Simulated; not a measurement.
# SrBi₂O₄ monolayer: how its atoms lie

SrBi₂O₄ monolayer; a = 6.054 Å and b = 4.317 Å in the plane. The picture shows the structure after relaxing cell and atoms with PBEsol.

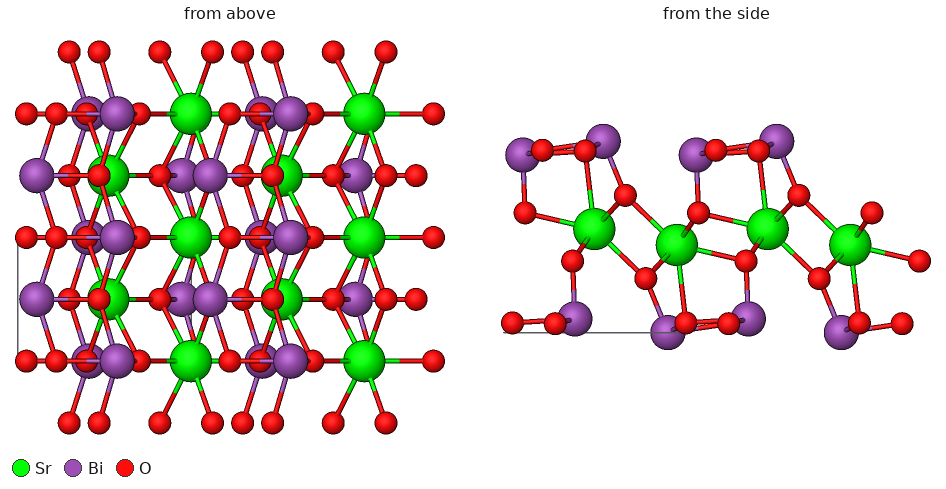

From the lowest to the highest nuclei the layer measures 6.68 Å. Around each Sr lie seven O, 2.48–2.74 Å away. Around each Bi lie four O, 2.02–2.27 Å away.

Run time: 14 min on 4 threads of Arm Neoverse N1, shared host (cell relaxation, PBEsol, SrBi2O4, 14 atoms, k-mesh 6×8×1, cutoff 420 eV).
